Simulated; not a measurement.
# Cs₂O₂: electron bands

Cs₂O₂ (space group Immm, No. 71); a = 4.322 Å, b = 6.430 Å and c = 7.517 Å. The bands below were calculated with the LDA functional (a plane-wave cutoff of 420 eV and 8 × 8 × 8 k-points). Dots are the computed points. Zero is the top of the valence band.

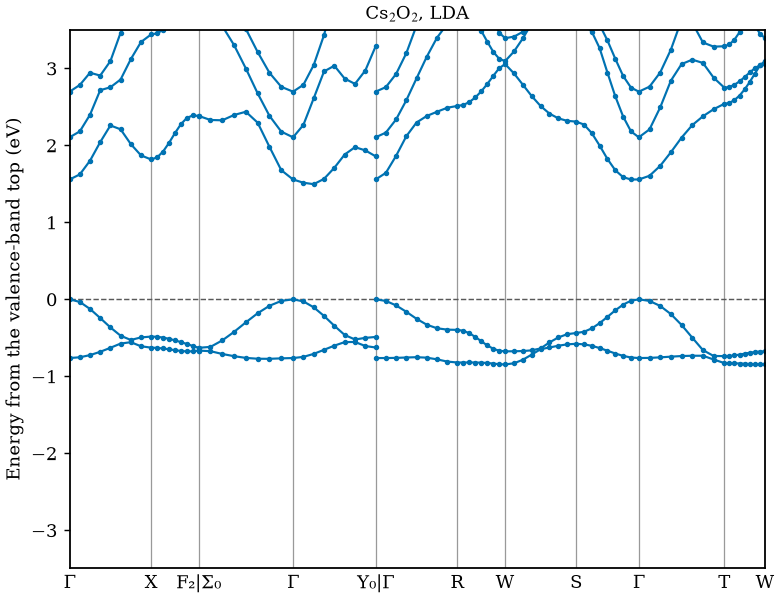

Along this path the valence-band top lies at Γ and the conduction-band bottom between Γ and Y₀ (about 25 % of the way from Γ). That makes an indirect gap of 1.50 eV. Vertical transitions start at 1.54 eV, between Γ and Y₀ (about 13 % of the way from Γ). The top valence bands (2 of them) reach down to −0.8 eV. Gaps from LDA tend to fall short of measured ones, often by a third or more. Spin–orbit coupling isn't included.

Wall times of the underlying runs (LDA, CsO, 4 atoms, k-mesh 8×8×8, cutoff 420 eV), all on 2 threads of Intel Xeon Platinum 8488C (Sapphire Rapids), shared host:

| run | dense mesh | wall time |
| --- | --- | --- |
| relaxation of atoms | – | 25 s |
| SCF, dense-mesh levels and bands, from a saved state | 12×12×12 | 11 s |
